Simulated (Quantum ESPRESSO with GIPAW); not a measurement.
# HfO₂: what parts the ¹⁷O shieldings of O(1) and O(2)

HfO₂, orthorhombic, space group Pbca (No. 61). Shieldings were computed by the GIPAW method with PBEsol in Quantum ESPRESSO, after the atoms had been relaxed in the given cell. The method adds up four parts: the currents of the core electrons, of the valence electrons as smooth waves, and two corrections for what these waves miss close to the nucleus, one diamagnetic and one paramagnetic.

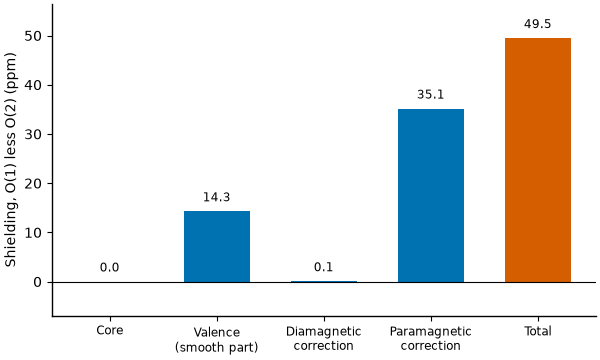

| site | neighbours | core | valence | diamagnetic corr. | paramagnetic corr. | shielding (ppm) |
| --- | --- | --- | --- | --- | --- | --- |
| O(2) | three Hf at 2.04 to 2.15 Å | 270.5 | −39.5 | 17.7 | −368.2 | −119.4 |
| O(1) | four Hf at 2.15 to 2.21 Å | 270.5 | −25.2 | 17.8 | −333.0 | −70.0 |

O(1) is shielded by 49.5 ppm more than O(2). Most of this, 35.1 ppm, comes from the paramagnetic correction. The core part is that of the free atom and so the same on both. Paramagnetic currents need empty states that the field can mix in, so they answer to bonding far more than diamagnetic ones do. No spin–orbit coupling is included, which matters for Hf and for light atoms bound to it.

Wall times in the study that this comes from, which may hold more runs than are used here (PBEsol, HfO2, 24 atoms, k-mesh 4×2×4, cutoff 55 Ry), all on 4 MPI ranks of Arm Neoverse V2, shared host:

| program | run | wall time |
| --- | --- | --- |
| Quantum ESPRESSO's pw.x | SCF | 3.3 min |
| Quantum ESPRESSO's gipaw.x | NMR shieldings | 26 min |

Each time is that of one step. Some steps read the files of earlier runs, which need not all be listed here.

[This study's Quantum ESPRESSO runs used a patched development version (8.0dev).]
